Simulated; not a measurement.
# SiH+ (triplet): one geometry, many settings at distance Si1–H2 = 4.237 Å

What do other methods and options give for SiH+ (triplet) at this geometry, and how long do they take?

Program: an electronic-structure code, Gaussian basis. Level of theory: the settings change from run to run. These are calculated values, not measurements.

17 further runs of the same task are left out: 2 for a known fault of the program, 12 that didn't finish, 3 set aside as unsound or not needed.

### 1 The system

The geometry derives from a PBE0/def2-TZVP stationary point (not a proven minimum). One bond is set to the value named and the two fragments are kept rigid.

2 atoms, charge 1, spin multiplicity 3.

Atoms are counted from 1 here; the program's logs count them from 0.

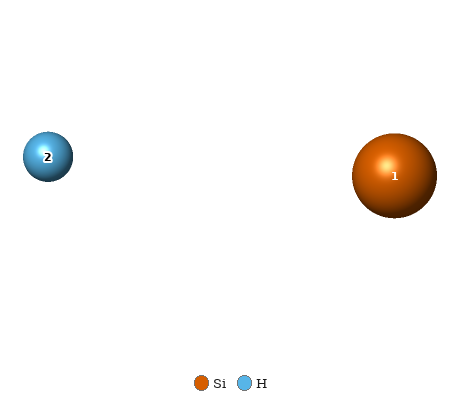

The structure; silicon orange, hydrogen blue; atoms are numbered from 1 in the order of the file.

### 2 CCSDT(Q) on UHF/6-31G

in.yaml

```yaml
crystal:
  periodic: [false, false, false]
  atoms:
    - {symbol: Si, position_ang: [0.000000, 0.000000, 0.000000]}
    - {symbol: H, position_ang: [0.000000, 0.000000, 4.237000]}
basis:
  gaussian: {orbitals: 6-31G}
total_charge: 1
magnetization: {spin_polarized: true, initial_magnetization: 2}
hamiltonian: {pseudopotentials: {relativity: none}}
correlation: {method: ccsdt_q, electrons: outside_noble_gas}
```

Started as:

```sh
> dft run in.yaml --threads 1 --pin off --events-out ev --progress --plain --max-ram 2393MiB
```

The program printed, cut to the lines that bear on the results:

```text
Functional definition: HF
  name "HF"
  cite "Fock, Z. Phys. 61, 126 (1930) doi:10.1007/BF01340294"
  parent pbe
[...]
276 factors; integrals over basis functions are off by at most 2.9e-8 eV
[...]
mean field -7865.33199162 eV, -289.0456193786 hartree, gradient 1.4e-6 eV, S^2 2.000038; 9 other end points of the search recorded, 0 dependent functions left out
determinant -7865.33199162 eV, -289.0456193786 hartree, with singles and doubles -7866.15895724 eV, -289.0760098046 hartree
determinant -7865.32271103 eV, -289.0452783232 hartree, with singles and doubles -7866.14941741 eV, -289.0756592222 hartree
determinant -7865.33199162 eV, -289.0456193786 hartree, with singles and doubles -7866.15915690 eV, -289.0760171418 hartree
determinant -7865.32271103 eV, -289.0452783232 hartree, with singles and doubles -7866.14958253 eV, -289.0756652902 hartree
5 core orbitals not correlated: weight in the atoms' cores, before any rotation towards them, 1.000 or more for the frozen orbitals, at most 0.000 for the correlated occupied ones
reference -7865.33199162 eV, -289.0456193786 hartree; 3, 1 occupied and 7, 9 virtual orbitals, 276 factors
second order -0.48435904 eV of doubles, -0.00000000 eV of singles
cycle   1  -0.68430806 eV  change   -2.0e-1 eV  update   5.0e-2
[...]
cycle  11  -0.82906872 eV  change   -3.9e-8 eV  update   2.0e-7
perturbative correction -0.00000003 eV, -0.0000000011 hartree
Total energy: -7866.16106037 eV, -289.0760870932 hartree
```

Run time: 1.4 s. Hardware: 1 thread of Intel Xeon Platinum 8259CL at 2.50GHz, shared host.

From the report: ⟨S²⟩ of the determinant 2.000 (pure triplet: 2.00); correlation -0.8291 eV; T1 0.004; largest double amplitude 0.12.

### 3 CCSD on ROHF/STO-3G

in.yaml

```yaml
crystal:
  periodic: [false, false, false]
  atoms:
    - {symbol: Si, position_ang: [0.000000, 0.000000, 0.000000]}
    - {symbol: H, position_ang: [0.000000, 0.000000, 4.237000]}
basis:
  gaussian: {orbitals: STO-3G}
total_charge: 1
magnetization: {spin_polarized: false, initial_magnetization: 2}
correlation: {method: ccsd, electrons: outside_noble_gas, diis_vectors: 2}
scf: {lower_state_search: light}
output: {forces: true}
```

Launched as before.

The program printed, cut to the lines that bear on the results:

```text
Functional definition: HF
  name "HF"
  cite "Fock, Z. Phys. 61, 126 (1930) doi:10.1007/BF01340294"
  parent pbe
[...]
99 factors; integrals over basis functions are off by at most 3.3e-6 eV
[...]
mean field -7776.91291178 eV, -285.7962781270 hartree, gradient 3.6e-7 eV, S^2 2.000000; 10 other end points of the search recorded, 0 dependent functions left out
[...]
determinant -7776.91291178 eV, -285.7962781270 hartree, with singles and doubles -7777.64276968 eV, -285.8230999100 hartree
determinant -7776.91197894 eV, -285.7962438459 hartree, with singles and doubles -7777.64219568 eV, -285.8230788159 hartree
determinant -7776.91291178 eV, -285.7962781270 hartree, with singles and doubles -7777.64330088 eV, -285.8231194313 hartree
determinant -7776.91197894 eV, -285.7962438459 hartree, with singles and doubles -7777.64240418 eV, -285.8230864781 hartree
5 core orbitals not correlated: weight in the atoms' cores, before any rotation towards them, 1.000 or more for the frozen orbitals, at most 0.000 for the correlated occupied ones
reference -7776.91291178 eV, -285.7962781270 hartree; 3, 1 occupied and 2, 4 virtual orbitals, 99 factors
second order -0.41046731 eV of doubles, -0.00000000 eV of singles
cycle   1  -0.73038885 eV  change    2.5e-7 eV  update   1.5e-7
[...]
cycle  11  -0.73038862 eV  change  -8.0e-14 eV  update  2.2e-10
[...]
the multipliers restart with 30 DIIS vectors
[...]
Total energy: -7777.64330040 eV, -285.8231194136 hartree
Atom 0 at     0.000000     0.000000     0.000000 Å, force    -0.000000     0.000000     0.001347 eV/Å
Atom 1 at     0.000000     0.000000     4.237000 Å, force     0.000000    -0.000000    -0.001347 eV/Å
Dipole moment:    -0.000000    -0.000000    -0.282161 e Å
```

Run time: 0.6 s. Hardware: 1 thread of Intel Xeon Platinum 8259CL at 2.50GHz, shared host.

From the report: correlation -0.7304 eV; T1 0.000; largest double amplitude 0.13.

### 4 BCCD on ROHF/aug-cc-pVDZ

in.yaml

```yaml
crystal:
  periodic: [false, false, false]
  atoms:
    - {symbol: Si, position_ang: [0.000000, 0.000000, 0.000000]}
    - {symbol: H, position_ang: [0.000000, 0.000000, 4.237000]}
basis:
  gaussian: {orbitals: aug-cc-pVDZ}
total_charge: 1
magnetization: {spin_polarized: false, initial_magnetization: 2}
correlation: {method: bccd, electrons: valence}
accuracy: high
scf: {omitted_lower_state_checks: [cluster_reference]}
```

Same command.

The program printed, cut to the lines that bear on the results:

```text
Functional definition: HF
  name "HF"
  cite "Fock, Z. Phys. 61, 126 (1930) doi:10.1007/BF01340294"
  parent pbe
[...]
598 factors; integrals over basis functions are off by at most 3.9e-9 eV
[...]
mean field -7865.87169346 eV, -289.0654530553 hartree, gradient 3.9e-8 eV, S^2 2.000000; 8 other end points of the search recorded, 0 dependent functions left out
5 core orbitals not correlated: weight in the atoms' cores, before any rotation towards them, 1.000 or more for the frozen orbitals, at most 0.000 for the correlated occupied ones
reference -7865.87169346 eV, -289.0654530553 hartree; 3, 1 occupied and 28, 30 virtual orbitals, 598 factors
second order -1.00103303 eV of doubles, -0.07117811 eV of singles
cycle   1  -1.40820727 eV  change   -3.3e-1 eV  update   5.7e-2
[...]
cycle  23  -1.57809689 eV  change  -3.7e-10 eV  update  2.4e-10
Total energy: -7867.44979035 eV, -289.1234470465 hartree
Checks for a lower state left out: cluster_reference
```

It took 1.6 s on 1 thread of Intel Xeon Platinum 8259CL at 2.50GHz, shared host.

From the report: correlation -1.5781 eV; largest double amplitude 0.11.

### 5 CCSDT(Q) on ROHF/cc-pVDZ

in.yaml

```yaml
crystal:
  periodic: [false, false, false]
  atoms:
    - {symbol: Si, position_ang: [0.000000, 0.000000, 0.000000]}
    - {symbol: H, position_ang: [0.000000, 0.000000, 4.237000]}
basis:
  gaussian: {orbitals: cc-pVDZ}
total_charge: 1
magnetization: {spin_polarized: false, initial_magnetization: 2}
correlation: {method: ccsdt_q, electrons: all}
accuracy: high
scf: {lower_state_search: off}
```

The command is unchanged.

The program printed:

```text
Functional definition: HF
  name "HF"
  cite "Fock, Z. Phys. 61, 126 (1930) doi:10.1007/BF01340294"
  parent pbe
  exchange = exact_x
  correlation = 0
these checks for a lower state are left out or cut short: stability, starts, cluster_reference, orbital_swaps, neighbouring_geometries, increment
374 factors; integrals over basis functions are off by at most 2.9e-9 eV
mean field evaluation 1: about -7865.1312 eV, gradient 5.4e0 eV
mean field evaluation 2: about -7865.1314 eV, gradient 5.4e0 eV
mean field evaluation 4: about -7865.6346 eV, gradient 2.3e0 eV
mean field evaluation 8: about -7865.8457 eV, gradient 2.9e-3 eV
mean field evaluation 16: about -7865.8457 eV, gradient 1.2e-8 eV
mean field -7865.84565257 eV, -289.0644960704 hartree, gradient 1.2e-8 eV, S^2 2.000000; 0 other end points of the search recorded, 0 dependent functions left out
reference -7865.84565257 eV, -289.0644960704 hartree; 8, 6 occupied and 15, 17 virtual orbitals, 374 factors
second order -1.13546898 eV of doubles, -0.06973551 eV of singles
cycle   1  -1.52880490 eV  change   -3.2e-1 eV  update   5.7e-2
cycle   2  -1.72070976 eV  change   -1.9e-1 eV  update   2.4e-2
cycle   3  -1.72981195 eV  change   -9.1e-3 eV  update   4.3e-3
cycle   4  -1.73308392 eV  change   -3.3e-3 eV  update   9.0e-4
cycle   5  -1.73252523 eV  change    5.6e-4 eV  update   2.3e-4
cycle   6  -1.73232022 eV  change    2.1e-4 eV  update   5.6e-5
cycle   7  -1.73236987 eV  change   -5.0e-5 eV  update   1.4e-5
cycle   8  -1.73235929 eV  change    1.1e-5 eV  update   8.3e-6
cycle   9  -1.73234780 eV  change    1.1e-5 eV  update   5.4e-6
cycle  10  -1.73235751 eV  change   -9.7e-6 eV  update   2.2e-6
cycle  11  -1.73235745 eV  change    6.3e-8 eV  update   7.6e-7
cycle  12  -1.73235742 eV  change    3.0e-8 eV  update   4.9e-7
cycle  13  -1.73235740 eV  change    1.6e-8 eV  update   2.3e-7
cycle  14  -1.73235734 eV  change    6.4e-8 eV  update   9.8e-8
cycle  15  -1.73235735 eV  change   -8.7e-9 eV  update   3.1e-8
cycle  16  -1.73235733 eV  change    1.5e-8 eV  update   1.6e-8
cycle  17  -1.73235737 eV  change   -3.8e-8 eV  update   1.6e-8
cycle  18  -1.73235739 eV  change   -1.9e-8 eV  update   6.1e-9
cycle  19  -1.73235739 eV  change   -3.3e-9 eV  update   1.5e-9
cycle  20  -1.73235739 eV  change   7.5e-10 eV  update  6.0e-10
perturbative correction -0.00010411 eV, -0.0000038259 hartree
Total energy: -7867.57811408 eV, -289.1281628563 hartree
Checks for a lower state left out: stability, starts, cluster_reference, orbital_swaps, neighbouring_geometries, increment
```

Run time: 12 s. Hardware: 1 thread of Intel Xeon Platinum 8259CL at 2.50GHz, shared host; peak memory 0.28 GiB.

From the report: correlation -1.7325 eV; T1 0.012; largest double amplitude 0.11.

### 6 CCSD(T)/def2-SVP

in.yaml

```yaml
crystal:
  periodic: [false, false, false]
  atoms:
    - {symbol: Si, position_ang: [0.000000, 0.000000, 0.000000]}
    - {symbol: H, position_ang: [0.000000, 0.000000, 4.237000]}
basis:
  gaussian: {orbitals: def2-SVP}
total_charge: 1
magnetization: {spin_polarized: false, initial_magnetization: 2}
hamiltonian: {xc: {name: r2SCAN}}
correlation: {method: ccsd_t, electrons: valence}
output: {forces: true}
```

Launched as before.

The program printed, cut to the lines that bear on the results:

```text
Functional definition: r2SCAN
  name "r2SCAN"
  cite "Furness, Kaplan, Ning, Perdew & Sun, J. Phys. Chem. Lett. 11, 8208 (2020) doi:10.1021/acs.jpclett.0c02405"
  cite "Furness, Kaplan, Ning, Perdew & Sun, J. Phys. Chem. Lett. 11, 9248 (2020) doi:10.1021/acs.jpclett.0c03077"
  parent r2scan
[...]
218 factors; integrals over basis functions are off by at most 1.9e-4 eV
[...]
mean field -7876.00784788 eV, -289.4379498597 hartree, gradient 3.2e-7 eV, S^2 2.000000; 14 other end points of the search recorded, 0 dependent functions left out
[...]
5 core orbitals not correlated: weight in the atoms' cores, before any rotation towards them, 1.000 or more for the frozen orbitals, at most 0.000 for the correlated occupied ones
reference -7862.83069688 eV, -288.9536984922 hartree; 3, 1 occupied and 15, 17 virtual orbitals, 218 factors
second order -1.04366077 eV of doubles, -0.30041690 eV of singles
cycle   1  -1.69155308 eV  change   -3.5e-1 eV  update   6.9e-2
[...]
cycle  17  -1.90015732 eV  change   -2.3e-8 eV  update   1.3e-8
perturbative correction -0.02173502 eV, -0.0007987473 hartree
[...]
Total energy: -7864.75258922 eV, -289.0243267332 hartree
Atom 0 at     0.000000     0.000000     0.000000 Å, force    -0.000000     0.000000     0.013941 eV/Å
Atom 1 at     0.000000     0.000000     4.237000 Å, force     0.000000    -0.000000    -0.013941 eV/Å
Dipole moment:     0.000000    -0.000000    -0.273847 e Å
```

It took 5.5 s on 1 thread of Intel Xeon Platinum 8259CL at 2.50GHz, shared host.

From the report: correlation -1.9219 eV; T1 0.085; largest double amplitude 0.11. The orbitals are Kohn-Sham ones, so correlation energy and T1 don't compare with those on Hartree-Fock orbitals.

### 7 CASSCF(2,8)/def2-TZVP

in.yaml

```yaml
crystal:
  periodic: [false, false, false]
  atoms:
    - {symbol: Si, position_ang: [0.000000, 0.000000, 0.000000]}
    - {symbol: H, position_ang: [0.000000, 0.000000, 4.237000]}
basis:
  gaussian: {orbitals: def2-TZVP}
total_charge: 1
magnetization: {spin_polarized: false, initial_magnetization: 2}
correlation: {active_space: {window: {electrons: 2, orbitals: 8}}}
output: {forces: true}
```

Same command.

The program printed, cut to the lines that bear on the results:

```text
Functional definition: HF
  name "HF"
  cite "Fock, Z. Phys. 61, 126 (1930) doi:10.1007/BF01340294"
  parent pbe
[...]
265 factors; integrals over basis functions are off by at most 3.2e-4 eV
[...]
mean field -7865.86621806 eV, -289.0652518382 hartree, gradient 1.2e-6 eV, S^2 2.000000; 8 other end points of the search recorded, 0 dependent functions left out
reference -7865.86621806 eV, -289.0652518382 hartree; 8, 6 occupied and 35, 37 virtual orbitals, 265 factors
state -7865.86676876 eV, -289.0652720759 hartree
[...]
Total energy: -7865.86676876 eV, -289.0652720759 hartree
Atom 0 at     0.000000     0.000000     0.000000 Å, force    -0.000000     0.000000     0.013440 eV/Å
Atom 1 at     0.000000     0.000000     4.237000 Å, force     0.000000    -0.000000    -0.013440 eV/Å
Dipole moment:    -0.000000    -0.000000    -0.267603 e Å
```

Wall time 17 s (1 thread of Intel Xeon Platinum 8259CL at 2.50GHz, shared host).

From the report: 64 determinants; active occupations 1.00, 1.00, 0.00, 0.00, 0.00, 0.00, 0.00, 0.00.

### 8 CCSDT(Q) on ROHF/6-31G*

in.yaml

```yaml
crystal:
  periodic: [false, false, false]
  atoms:
    - {symbol: Si, position_ang: [0.000000, 0.000000, 0.000000]}
    - {symbol: H, position_ang: [0.000000, 0.000000, 4.237000]}
basis:
  gaussian: {orbitals: "6-31G*"}
total_charge: 1
magnetization: {spin_polarized: false, initial_magnetization: 2}
hamiltonian: {pseudopotentials: {relativity: scalar}}
correlation: {method: ccsdt_q, electrons: outside_noble_gas}
accuracy: high
```

The command is unchanged.

The program printed, cut to the lines that bear on the results:

```text
Functional definition: HF
  name "HF"
  cite "Fock, Z. Phys. 61, 126 (1930) doi:10.1007/BF01340294"
  parent pbe
[...]
309 factors; integrals over basis functions are off by at most 3.6e-9 eV
[...]
mean field -7880.19380200 eV, -289.5917808362 hartree, gradient 2.2e-8 eV, S^2 2.000000; 9 other end points of the search recorded, 0 dependent functions left out
[...]
determinant -7880.19380200 eV, -289.5917808362 hartree, with singles and doubles -7881.68292913 eV, -289.6465052490 hartree
determinant -7880.18449290 eV, -289.5914387330 hartree, with singles and doubles -7881.67418555 eV, -289.6461839282 hartree
determinant -7880.19380200 eV, -289.5917808362 hartree, with singles and doubles -7881.68306849 eV, -289.6465103703 hartree
determinant -7880.18449290 eV, -289.5914387330 hartree, with singles and doubles -7881.67432278 eV, -289.6461889713 hartree
[...]
5 core orbitals not correlated: weight in the atoms' cores, before any rotation towards them, 1.000 or more for the frozen orbitals, at most 0.000 for the correlated occupied ones
reference -7880.19380200 eV, -289.5917808362 hartree; 3, 1 occupied and 13, 15 virtual orbitals, 309 factors
second order -0.96660453 eV of doubles, -0.05915440 eV of singles
cycle   1  -1.32783575 eV  change   -3.0e-1 eV  update   5.4e-2
[...]
cycle  19  -1.51356932 eV  change   2.7e-10 eV  update  2.6e-10
perturbative correction -0.00000127 eV, -0.0000000468 hartree
Total energy: -7881.70737260 eV, -289.6474035297 hartree
Relativity: scalar
```

Run time: 1.9 s. Hardware: 1 thread of Intel Xeon Platinum 8259CL at 2.50GHz, shared host.

From the report: correlation -1.5136 eV; T1 0.020; largest double amplitude 0.11.

### 9 BCCD(T) on ROHF/cc-pVDZ

in.yaml

```yaml
crystal:
  periodic: [false, false, false]
  atoms:
    - {symbol: Si, position_ang: [0.000000, 0.000000, 0.000000]}
    - {symbol: H, position_ang: [0.000000, 0.000000, 4.237000]}
basis:
  gaussian: {orbitals: cc-pVDZ}
total_charge: 1
magnetization: {spin_polarized: false, initial_magnetization: 2}
correlation: {method: bccd_t, electrons: all}
scf: {lower_state_search: full}
```

Same command.

The program printed, cut to the lines that bear on the results:

```text
Functional definition: HF
  name "HF"
  cite "Fock, Z. Phys. 61, 126 (1930) doi:10.1007/BF01340294"
  parent pbe
[...]
228 factors; integrals over basis functions are off by at most 2.8e-4 eV
[...]
mean field -7865.84563089 eV, -289.0644952737 hartree, gradient 1.4e-6 eV, S^2 2.000000; 13 other end points of the search recorded, 0 dependent functions left out
[...]
determinant -7865.84563089 eV, -289.0644952737 hartree, with singles and doubles -7867.54514168 eV, -289.1269511430 hartree
determinant -7865.83629905 eV, -289.0641523349 hartree, with singles and doubles -7867.53630985 eV, -289.1266265794 hartree
determinant -7865.84563089 eV, -289.0644952737 hartree, with singles and doubles -7867.54425382 eV, -289.1269185150 hartree
determinant -7865.83629905 eV, -289.0641523349 hartree, with singles and doubles -7867.53546638 eV, -289.1265955825 hartree
reference -7865.84563089 eV, -289.0644952737 hartree; 8, 6 occupied and 15, 17 virtual orbitals, 228 factors
second order -1.13545453 eV of doubles, -0.06973562 eV of singles
cycle   1  -1.70131548 eV  change   -2.7e-3 eV  update   1.2e-3
[...]
cycle   4  -1.70037987 eV  change    1.2e-5 eV  update   1.6e-5
perturbative correction -0.02331214 eV, -0.0008567053 hartree
Total energy: -7867.56932290 eV, -289.1278397866 hartree
```

Wall time 1.4 s (1 thread of Intel Xeon Platinum 8259CL at 2.50GHz, shared host).

From the report: correlation -1.7237 eV; largest double amplitude 0.11.

### 10 CISDTQ/def2-mTZVP

in.yaml

```yaml
crystal:
  periodic: [false, false, false]
  atoms:
    - {symbol: Si, position_ang: [0.000000, 0.000000, 0.000000]}
    - {symbol: H, position_ang: [0.000000, 0.000000, 4.237000]}
basis:
  gaussian: {orbitals: def2-mTZVP}
total_charge: 1
magnetization: {spin_polarized: false, initial_magnetization: 2}
correlation: {active_space: {ras: {orbitals: [1, 2, 17], electrons: 4, max_holes: 4, max_particles: 4}, fixed_orbitals: true}}
```

Same command.

The program printed:

```text
Functional definition: HF
  name "HF"
  cite "Fock, Z. Phys. 61, 126 (1930) doi:10.1007/BF01340294"
  parent pbe
  exchange = exact_x
  correlation = 0
218 factors; integrals over basis functions are off by at most 3.7e-4 eV
mean field evaluation 1: about -7865.0022 eV, gradient 5.7e0 eV
mean field evaluation 2: about -7865.0023 eV, gradient 5.7e0 eV
mean field evaluation 4: about -7865.6891 eV, gradient 2.1e0 eV
mean field evaluation 8: about -7865.8587 eV, gradient 7.0e-2 eV
mean field evaluation 16: about -7865.8589 eV, gradient 2.0e-4 eV
mean field evaluation 32: about -7865.8559 eV, gradient 8.0e-2 eV
mean field evaluation 64: about -7865.8505 eV, gradient 2.2e-7 eV
mean field -7865.85890700 eV, -289.0649831614 hartree, gradient 5.7e-7 eV, S^2 2.000000; 8 other end points of the search recorded, 0 dependent functions left out
reference -7865.85890700 eV, -289.0649831614 hartree; 8, 6 occupied and 17, 19 virtual orbitals, 218 factors
state -7867.33325404 eV, -289.1191644160 hartree
Total energy: -7867.33325404 eV, -289.1191644160 hartree
```

It took 0.69 s on 1 thread of Intel Xeon Platinum 8259CL at 2.50GHz, shared host.

From the report: 9,024 determinants.

### 11 All runs side by side

| level | correlated | functions | energy (eV) | time |
| --- | --- | --- | --- | --- |
| CCSDT(Q) on UHF/6-31G | outside noble gas | 15 | -7866.1611 | 1.4 s |
| CCSD on ROHF/STO-3G | outside noble gas | 10 | -7777.6433 | 0.6 s |
| BCCD on ROHF/aug-cc-pVDZ | valence | 36 | -7867.4498 | 1.6 s |
| CCSDT(Q) on ROHF/cc-pVDZ | all | 23 | -7867.5781 | 12 s |
| CCSD(T)/def2-SVP (on r2SCAN orbitals) | valence | 23 | -7864.7526 | 5.5 s |
| CASSCF(2,8)/def2-TZVP |  | 43 | -7865.8668 | 17 s |
| CCSDT(Q) on ROHF/6-31G* (relativity set) | outside noble gas | 21 | -7881.7074 | 1.9 s |
| BCCD(T) on ROHF/cc-pVDZ | all | 23 | -7867.5693 | 1.4 s |
| CISDTQ/def2-mTZVP | outside noble gas | 25 | -7867.3333 | 0.69 s |

### 12 Outcome

| quantity | value |
| --- | --- |
| runs | 9 |
| quickest | CCSD on ROHF/STO-3G, 0.6 s |
| slowest | CASSCF(2,8)/def2-TZVP, 17 s |

What this shows: Total energies in different bases, with other cores or another treatment of relativity can't be set against each other. CASSCF(2,8)/def2-TZVP took 28 times as long as CCSD on ROHF/STO-3G; the jobs differ in more than the method.
